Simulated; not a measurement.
# Phonons of Rh

Rhodium (Rh, space group Fm3̄m, No. 225), with a = 3.780 Å. The phonons were computed with PBEsol from force constants that density-functional perturbation theory gave on 4 × 4 × 4 wavevectors (a plane-wave cutoff of 420 eV and 20 × 20 × 20 k-points), at the computed lattice constants. The density of states beside it is slightly smoothed.

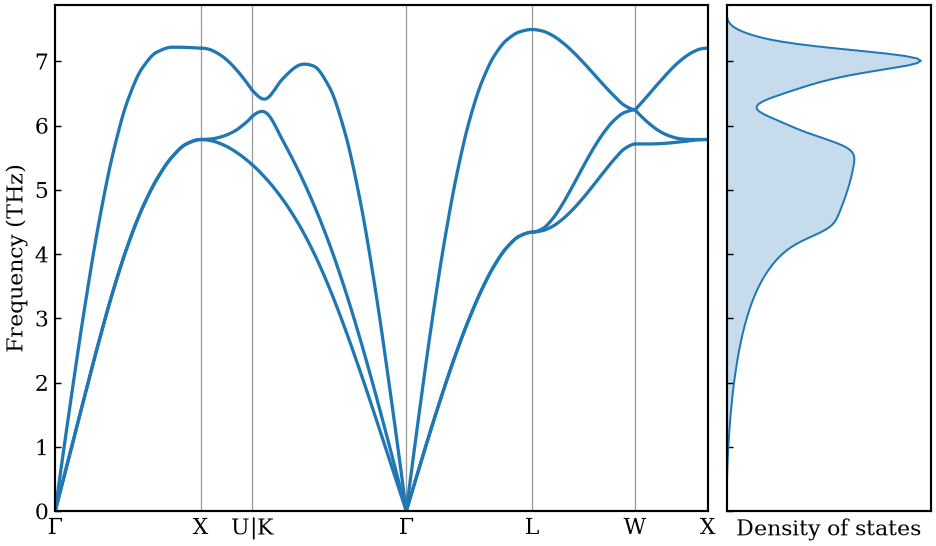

**What do the slopes of the acoustic branches at Γ tell?** The slopes of the acoustic branches next to Γ give speeds of sound towards X of 3.3 km/s for the two transverse waves and 6.1 km/s for the longitudinal one.

**What is the highest frequency on the path, in THz and in meV?** 7.49 THz, which is 31.0 meV.

**How many atoms does the primitive cell hold, judging by the number of branches?** One: there are 3 branches, three for each atom.

**Which of the acoustic branches coincide along a line from Γ?** Along Γ–X, for example, the two lowest branches coincide: they are the transverse acoustic pair, which reaches 5.78 THz at X.

Cost of the run (DFPT phonons, PBEsol, Rh, 1 atom, k-mesh 20×20×20, cutoff 420 eV, q-mesh 4×4×4): 2.2 min of wall time on 4 threads of Arm Neoverse V2, shared host.
